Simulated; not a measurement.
# Cl on the Br site in Na₃BrO: how the atoms around it move

Cl on the Br site in Na₃BrO, a crystal with space group Pm3̄m: charge state −1, in a supercell of 60 atoms whose total spin moment was set to 1 μB. The atoms were relaxed with PBEsol.

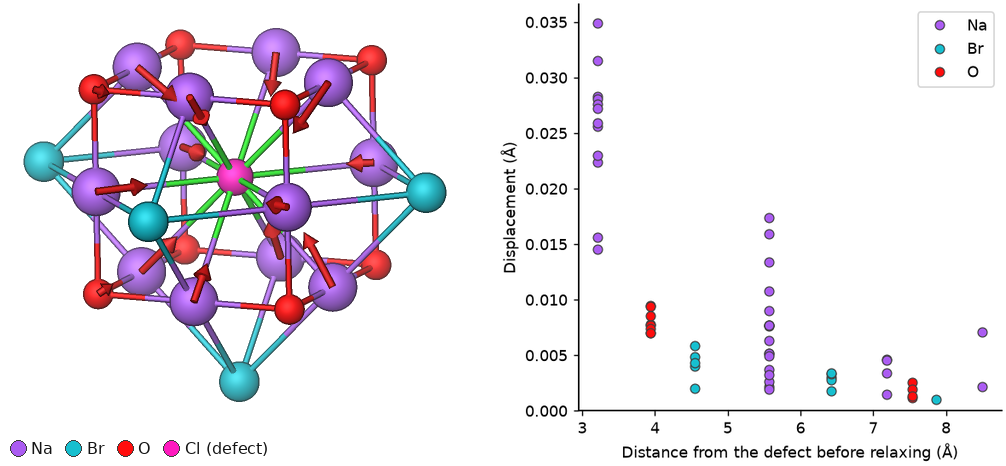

Left: the surroundings of the defect before relaxing, with arrows 43 times as long as the displacements. Right: how far each other atom moves.

The nearest neighbours of the Cl atom are twelve Na. Their distance from it shrinks from 3.21 to 3.19 Å on average. The largest displacement of another atom is 0.03 Å; beyond 4.5 Å, half the shortest distance between a defect and its periodic image, no atom moves by more than 0.02 Å.

Cost of the run (relaxation of atoms, PBEsol, spin-polarised, Na36Br11ClO12, 60 atoms, charge -1, k-mesh 1×1×1, cutoff 420 eV): 2 min of wall time on 4 threads of Arm Neoverse V1, shared host.
